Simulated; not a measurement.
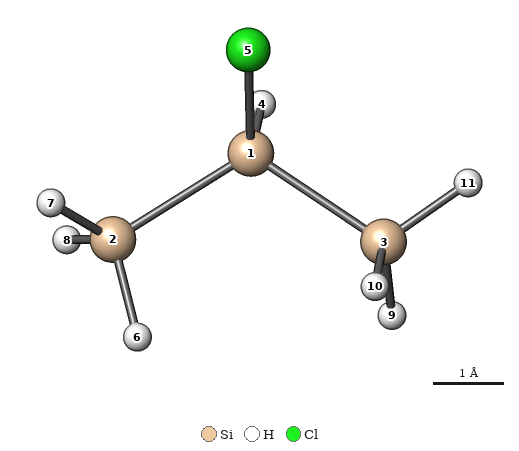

The structure as given in the input (ball-and-stick view, seen at a tilt; atoms are numbered from 1 in the order of the input). Bond lengths as drawn: Cl–Si 2.09 Å, H–Si 1.48 to 1.49 Å and Si–Si 2.34 to 2.35 Å.

Geometry relaxation of Si3H7Cl (part 1 of 2)

System: Si3H7Cl.
Method: RKS PBE0-D4/def2-TZVP.

Figures and captions count atoms from 1; the log counts them from 0 in places.

**Input file**
```yaml
crystal:
  periodic: [false, false, false]
  atoms:
    - {symbol: Si, position_ang: [-0.733290, -0.559075, 0.093709]}
    - {symbol: Si, position_ang: [-1.964165, -0.075912, 2.031723]}
    - {symbol: Si, position_ang: [-1.601352, -2.346415, -1.140105]}
    - {symbol: H, position_ang: [-0.600904, 0.634256, -0.784484]}
    - {symbol: Cl, position_ang: [1.216945, -1.115303, 0.615505]}
    - {symbol: H, position_ang: [-3.087904, -1.053896, 2.114310]}
    - {symbol: H, position_ang: [-1.113805, -0.240009, 3.234688]}
    - {symbol: H, position_ang: [-2.544641, 1.287116, 1.953315]}
    - {symbol: H, position_ang: [-2.979486, -2.005272, -1.588658]}
    - {symbol: H, position_ang: [-1.659930, -3.559817, -0.283134]}
    - {symbol: H, position_ang: [-0.756430, -2.626590, -2.331228]}
basis:
  gaussian: {orbitals: def2-TZVP}
hamiltonian: {xc: pbe0, dispersion: d4}
relax: {f_tol: 0.005, max_steps: 200}
```

Machine: 4 CPU threads, shared host.

Launch command:
```bash
dft run in.yaml --threads 4 --pin off --events-out ev --progress --plain --max-ram 46080MiB --backend cuda --devices 0, --max-vram 37GiB
```

**Log**
```
Functional definition: PBE0
  name "PBE0"
  cite "Adamo & Barone, J. Chem. Phys. 110, 6158 (1999) doi:10.1063/1.478522"
  cite "Perdew, Burke & Ernzerhof, Phys. Rev. Lett. 77, 3865 (1996) doi:10.1103/PhysRevLett.77.3865"
  parent pbe
  parameter a = 0.25
  parameter kappa = 0.804
  parameter beta = 0.06672455060314922
  exchange = (1 - a)*pbe_x(kappa = kappa, mu = beta*pi^2/3) + a*exact_x
  correlation = pbe_c(beta = beta)
1380 factors; their error is unknown
mean field evaluation 1: about -36256.8043 eV, gradient 1.4e1 eV
mean field evaluation 2: about -36257.2908 eV, gradient 7.7e0 eV
mean field evaluation 4: about -36257.4211 eV, gradient 3.7e-1 eV
mean field evaluation 8: about -36257.5579 eV, gradient 1.4e-1 eV
mean field -36257.55794340 eV, -1332.4406781644 hartree, gradient 6.6e-5 eV, S^2 0.000000; 0 other end points of the search recorded, 0 dependent functions left out
the calculation of the forces begins
reference -36257.55798397 eV, -1332.4406796554 hartree; 33, 33 occupied and 157, 157 virtual orbitals, 1380 factors
relax step   1: F+E_penalty+E_count = -36257.81736867 eV  Δ(F+E_penalty+E_count) = +0.000e0 eV  max|allowed force component| = 3.970e-1 eV/Å  Δτ_max = 0.0000 Å  (25 SCF iters, accepted)
these checks for a lower state are left out or cut short: starts, cluster_reference, orbital_swaps, neighbouring_geometries, increment
1380 factors; their error is unknown
mean field evaluation 16: about -36257.4203 eV, gradient 1.9e0 eV
mean field -36257.56488489 eV, -1332.4409332595 hartree, gradient 8.6e-5 eV, S^2 0.000000; 0 other end points of the search recorded, 0 dependent functions left out
[... from here on the field's lines of each further geometry are left out, up to the last ...]
relax step   2: F+E_penalty+E_count = -36257.82486781 eV  Δ(F+E_penalty+E_count) = -7.499e-3 eV  max|allowed force component| = 1.252e-1 eV/Å  Δτ_max = 0.0361 Å  (24 SCF iters, accepted)
relax step   3: F+E_penalty+E_count = -36257.82741083 eV  Δ(F+E_penalty+E_count) = -2.543e-3 eV  max|allowed force component| = 5.195e-2 eV/Å  Δτ_max = 0.0245 Å  (26 SCF iters, accepted)
relax step   4: F+E_penalty+E_count = -36257.82771093 eV  Δ(F+E_penalty+E_count) = -3.001e-4 eV  max|allowed force component| = 1.095e-2 eV/Å  Δτ_max = 0.0053 Å  (23 SCF iters, accepted)
relax step   5: F+E_penalty+E_count = -36257.82866426 eV  Δ(F+E_penalty+E_count) = -9.533e-4 eV  max|allowed force component| = 2.736e-2 eV/Å  Δτ_max = 0.0560 Å  (24 SCF iters, accepted)
relax step   6: F+E_penalty+E_count = -36257.82894065 eV  Δ(F+E_penalty+E_count) = -2.764e-4 eV  max|allowed force component| = 9.627e-3 eV/Å  Δτ_max = 0.0080 Å  (26 SCF iters, accepted)
relax step   7: F+E_penalty+E_count = -36257.83180604 eV  Δ(F+E_penalty+E_count) = -2.865e-3 eV  max|allowed force component| = 1.989e-2 eV/Å  Δτ_max = 0.1012 Å  (25 SCF iters, accepted)
relax step   8: F+E_penalty+E_count = -36257.83242611 eV  Δ(F+E_penalty+E_count) = -6.201e-4 eV  max|allowed force component| = 1.981e-2 eV/Å  Δτ_max = 0.0180 Å  (25 SCF iters, accepted)
relax step   9: F+E_penalty+E_count = -36257.83937093 eV  Δ(F+E_penalty+E_count) = -6.945e-3 eV  max|allowed force component| = 1.534e-2 eV/Å  Δτ_max = 0.1523 Å  (26 SCF iters, accepted)
relax step  10: F+E_penalty+E_count = -36257.84109548 eV  Δ(F+E_penalty+E_count) = -1.725e-3 eV  max|allowed force component| = 5.421e-2 eV/Å  Δτ_max = 0.0385 Å  (24 SCF iters, accepted)
relax step  11: F+E_penalty+E_count = -36257.84288763 eV  Δ(F+E_penalty+E_count) = -1.792e-3 eV  max|allowed force component| = 1.963e-1 eV/Å  Δτ_max = 0.1199 Å  (26 SCF iters, accepted)
relax step  12: F+E_penalty+E_count = -36257.84818626 eV  Δ(F+E_penalty+E_count) = -5.299e-3 eV  max|allowed force component| = 1.185e-1 eV/Å  Δτ_max = 0.0427 Å  (25 SCF iters, accepted)
relax step  13: F+E_penalty+E_count = -36257.85857688 eV  Δ(F+E_penalty+E_count) = -1.039e-2 eV  max|allowed force component| = 1.472e-2 eV/Å  Δτ_max = 0.1438 Å  (27 SCF iters, accepted)
relax step  14: F+E_penalty+E_count = -36257.86354690 eV  Δ(F+E_penalty+E_count) = -4.970e-3 eV  max|allowed force component| = 1.664e-1 eV/Å  Δτ_max = 0.1950 Å  (27 SCF iters, accepted)
relax step  15: F+E_penalty+E_count = -36257.86617938 eV  Δ(F+E_penalty+E_count) = -2.632e-3 eV  max|allowed force component| = 1.289e-1 eV/Å  Δτ_max = 0.0311 Å  (25 SCF iters, accepted)
relax step  16: F+E_penalty+E_count = -36257.86960038 eV  Δ(F+E_penalty+E_count) = -3.421e-3 eV  max|allowed force component| = 6.570e-3 eV/Å  Δτ_max = 0.0667 Å  (24 SCF iters, accepted)
relax step  17: F+E_penalty+E_count = -36257.87078285 eV  Δ(F+E_penalty+E_count) = -1.182e-3 eV  max|allowed force component| = 5.651e-2 eV/Å  Δτ_max = 0.0959 Å  (25 SCF iters, accepted)
relax step  18: F+E_penalty+E_count = -36257.87136011 eV  Δ(F+E_penalty+E_count) = -5.773e-4 eV  max|allowed force component| = 3.083e-2 eV/Å  Δτ_max = 0.0400 Å  (24 SCF iters, accepted)
relax step  19: F+E_penalty+E_count = -36257.87163068 eV  Δ(F+E_penalty+E_count) = -2.706e-4 eV  max|allowed force component| = 1.249e-2 eV/Å  Δτ_max = 0.0394 Å  (24 SCF iters, accepted)
relax step  20: F+E_penalty+E_count = -36257.87169393 eV  Δ(F+E_penalty+E_count) = -6.325e-5 eV  max|allowed force component| = 9.106e-3 eV/Å  Δτ_max = 0.0069 Å  (21 SCF iters, accepted)
relax step  21: F+E_penalty+E_count = -36257.87173225 eV  Δ(F+E_penalty+E_count) = -3.832e-5 eV  max|allowed force component| = 1.740e-3 eV/Å  Δτ_max = 0.0078 Å  (22 SCF iters, accepted)
the calculation of the forces begins
reference -36257.61181506 eV, -1332.4426579115 hartree; 33, 33 occupied and 157, 157 virtual orbitals, 1380 factors
relax step  22: F+E_penalty+E_count = -36257.87174284 eV  Δ(F+E_penalty+E_count) = -1.059e-5 eV  max|allowed force component| = 3.831e-3 eV/Å  Δτ_max = 0.0085 Å  (21 SCF iters, accepted)
```

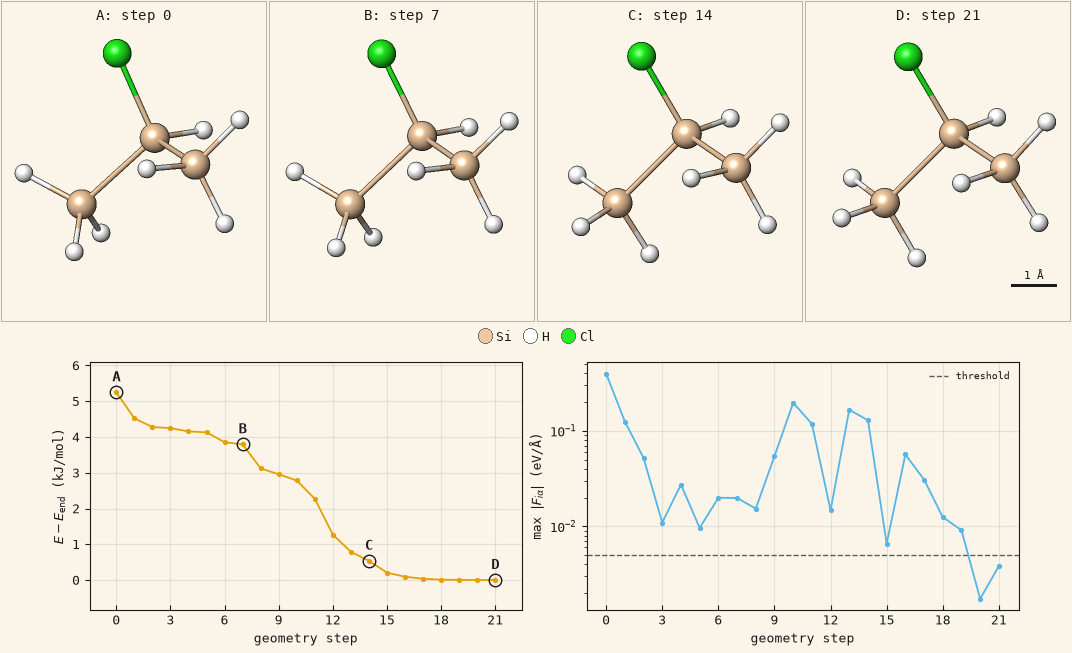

Frames of the relaxation (ball-and-stick view, seen at a tilt) above the curves, on which the letters mark them (the first geometry is step 0 here and step 1 in the log).

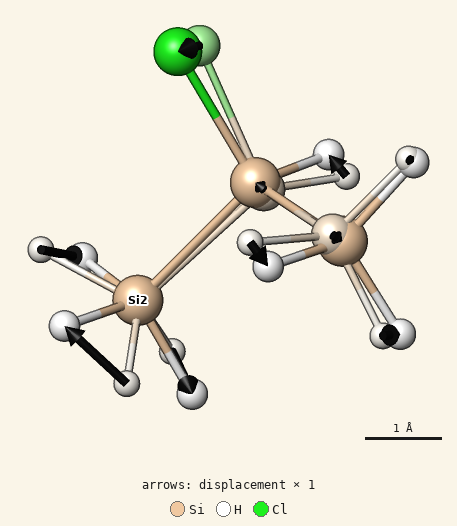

Start (faint) and end (solid) with the displacements as black arrows, at true length (ball-and-stick view, seen at a tilt). The two geometries are laid on each other by the best rigid fit. The largest move after the best rigid fit is that of H6, 1.12 Å. Largest moves by element: H 1.12 Å, Cl 0.45 Å, Si 0.18 Å. Among the contacts that change: Si1–Cl5 2.094 → 2.074 Å, Si1–Si2 2.346 → 2.339 Å. Among the angles that change: H7–Si2–H8 111.7° → 109.3°, Si3–Si1–Cl5 105.9° → 108.2°. Over 21 geometry steps the energy falls by 5.25 kJ/mol. The largest force component goes from 0.4 to 0.0038 eV/Å. (Atoms are counted from 1 in the order of the input.)

```
1380 factors; their error is unknown
mean field -36257.61177422 eV, -1332.4426564106 hartree, gradient 1.9e-5 eV, S^2 0.000000; 1 other end points of the search recorded, 0 dependent functions left out
the calculation of the forces begins
reference -36257.61181506 eV, -1332.4426579115 hartree; 33, 33 occupied and 157, 157 virtual orbitals, 1380 factors
Total energy: -36257.87178368 eV, -1332.4522115822 hartree
Atom 0 at    -0.631908    -0.680972     0.175983 Å, force    -0.003089     0.000139    -0.003655 eV/Å
Atom 1 at    -1.933736    -0.131607     2.039932 Å, force    -0.000111     0.001346     0.000854 eV/Å
Atom 2 at    -1.691267    -2.208505    -1.243984 Å, force     0.001871     0.000403     0.001953 eV/Å
Atom 3 at    -0.265953     0.550605    -0.575603 Å, force     0.000110     0.000110     0.000040 eV/Å
Atom 4 at     1.134207    -1.537664     0.846928 Å, force     0.003831    -0.000912     0.001725 eV/Å
Atom 5 at    -2.268908    -1.370268     2.789753 Å, force    -0.000329    -0.000564     0.000483 eV/Å
Atom 6 at    -1.196685     0.802187     2.930855 Å, force    -0.000285    -0.000623    -0.000141 eV/Å
Atom 7 at    -3.193370     0.515569     1.581849 Å, force     0.000098    -0.000118     0.000298 eV/Å
Atom 8 at    -2.950010    -1.604598    -1.759444 Å, force    -0.002341     0.001044    -0.001295 eV/Å
Atom 9 at    -2.020357    -3.442062    -0.483133 Å, force    -0.000579    -0.000430     0.000443 eV/Å
Atom 10 at    -0.806974    -2.553601    -2.387494 Å, force     0.000824    -0.000395    -0.000705 eV/Å
Dipole moment:    -0.245030     0.090862    -0.075210 e Å
```

**Trajectory as extended XYZ (Å, eV, eV/Å), 22 frames, from step=1 to step=22**
```
11
Properties=species:S:1:pos:R:3:forces:R:3 step=1 energy=-36257.81737
Si   -0.7333   -0.5591    0.0937    0.3970  -0.1380  -0.0785
Si   -1.9642   -0.0759    2.0317   -0.1556  -0.2151  -0.0545
Si   -1.6014   -2.3464   -1.1401   -0.0732  -0.0054   0.0056
H    -0.6009    0.6343   -0.7845   -0.0279   0.0383   0.0300
Cl    1.2169   -1.1153    0.6155   -0.2524   0.0956  -0.0121
H    -3.0879   -1.0539    2.1143    0.0341   0.0508   0.0128
H    -1.1138   -0.2400    3.2347    0.0430   0.0757   0.0290
H    -2.5446    1.2871    1.9533    0.0292   0.0695   0.0414
H    -2.9795   -2.0053   -1.5887   -0.0056  -0.0090  -0.0036
H    -1.6599   -3.5598   -0.2831    0.0024   0.0108   0.0076
H    -0.7564   -2.6266   -2.3312    0.0089   0.0268   0.0223
11
Properties=species:S:1:pos:R:3:forces:R:3 step=2 energy=-36257.82487
Si   -0.7061   -0.5651    0.0804    0.0332  -0.0211   0.0534
Si   -1.9697   -0.1032    2.0088    0.0003  -0.0134   0.0083
Si   -1.6192   -2.3439   -1.1324    0.0767   0.0034  -0.0537
H    -0.5936    0.6513   -0.7702    0.0058  -0.0197   0.0016
Cl    1.2274   -1.0970    0.6364   -0.1252   0.0268  -0.0343
H    -3.0994   -1.0688    2.1114    0.0310   0.0144  -0.0014
H    -1.1066   -0.2302    3.2098    0.0031  -0.0028   0.0244
H    -2.5291    1.2720    1.9440   -0.0137   0.0202  -0.0043
H    -2.9976   -2.0113   -1.5867    0.0165   0.0250   0.0211
H    -1.6713   -3.5536   -0.2700    0.0020   0.0101   0.0037
H    -0.7598   -2.6112   -2.3156   -0.0296  -0.0429  -0.0188
11
Properties=species:S:1:pos:R:3:forces:R:3 step=3 energy=-36257.82741
Si   -0.7144   -0.5670    0.0823   -0.0370   0.0032  -0.0112
Si   -1.9680   -0.0981    2.0165   -0.0191  -0.0089  -0.0085
Si   -1.6090   -2.3468   -1.1429    0.0136   0.0106  -0.0128
H    -0.5986    0.6466   -0.7709   -0.0037   0.0019   0.0024
Cl    1.2091   -1.0988    0.6378    0.0520  -0.0097   0.0194
H    -3.0953   -1.0646    2.1190    0.0057   0.0061   0.0113
H    -1.1069   -0.2237    3.2200    0.0087  -0.0030  -0.0016
H    -2.5286    1.2776    1.9505   -0.0060   0.0036  -0.0057
H    -2.9872   -2.0039   -1.5887    0.0006   0.0026   0.0051
H    -1.6637   -3.5530   -0.2761   -0.0047  -0.0001   0.0009
H    -0.7623   -2.6294   -2.3319   -0.0100  -0.0063   0.0006
11
Properties=species:S:1:pos:R:3:forces:R:3 step=4 energy=-36257.82771
Si   -0.7132   -0.5678    0.0829   -0.0092  -0.0041  -0.0075
Si   -1.9694   -0.0988    2.0157   -0.0082  -0.0046  -0.0020
Si   -1.6078   -2.3461   -1.1443    0.0096   0.0012  -0.0051
H    -0.5991    0.6466   -0.7694    0.0015   0.0020   0.0030
Cl    1.2124   -1.0974    0.6415    0.0110   0.0011   0.0074
H    -3.0962   -1.0647    2.1233    0.0027  -0.0001   0.0053
H    -1.1050   -0.2237    3.2172    0.0036   0.0027  -0.0016
H    -2.5310    1.2767    1.9477   -0.0010  -0.0010  -0.0039
H    -2.9863   -2.0012   -1.5874   -0.0009   0.0054   0.0040
H    -1.6643   -3.5517   -0.2767   -0.0039  -0.0009   0.0004
H    -0.7651   -2.6327   -2.3348   -0.0052  -0.0018   0.0000
11
Properties=species:S:1:pos:R:3:forces:R:3 step=5 energy=-36257.82866
Si   -0.7064   -0.5742    0.0882   -0.0068  -0.0069  -0.0025
Si   -1.9689   -0.1005    2.0151    0.0051  -0.0085  -0.0217
Si   -1.6116   -2.3398   -1.1488    0.0094  -0.0008  -0.0019
H    -0.5783    0.6423   -0.7590    0.0041   0.0028   0.0028
Cl    1.2116   -1.1217    0.6563    0.0086   0.0001   0.0055
H    -3.0657   -1.0943    2.1516   -0.0140  -0.0222   0.0067
H    -1.0979   -0.1696    3.2144    0.0208   0.0033   0.0215
H    -2.5706    1.2542    1.9153   -0.0145   0.0274  -0.0064
H    -2.9896   -1.9824   -1.5827   -0.0039   0.0036  -0.0022
H    -1.6727   -3.5521   -0.2907   -0.0032   0.0021   0.0024
H    -0.7747   -2.6229   -2.3440   -0.0056  -0.0008  -0.0043
11
Properties=species:S:1:pos:R:3:forces:R:3 step=6 energy=-36257.82894
Si   -0.7048   -0.5759    0.0884    0.0085  -0.0011   0.0028
Si   -1.9704   -0.1023    2.0139    0.0087   0.0025  -0.0042
Si   -1.6109   -2.3395   -1.1508    0.0011  -0.0027   0.0011
H    -0.5751    0.6429   -0.7553    0.0022  -0.0001   0.0002
Cl    1.2137   -1.1190    0.6624   -0.0090  -0.0011  -0.0014
H    -3.0643   -1.0996    2.1571   -0.0026  -0.0096   0.0029
H    -1.0943   -0.1650    3.2118    0.0011   0.0068   0.0030
H    -2.5751    1.2524    1.9093   -0.0061  -0.0004  -0.0021
H    -2.9889   -1.9776   -1.5815   -0.0019   0.0037  -0.0005
H    -1.6751   -3.5504   -0.2909   -0.0017   0.0007  -0.0009
H    -0.7797   -2.6268   -2.3488   -0.0002   0.0014  -0.0010
```

Cost: the PBE0-D4/def2-TZVP relaxation behind this (11 atoms in its input) took 34 s of wall time on one NVIDIA H100 GPU, with 4 threads of AMD EPYC 7R13. The machine and GPU were shared with other jobs. The program was a development build.
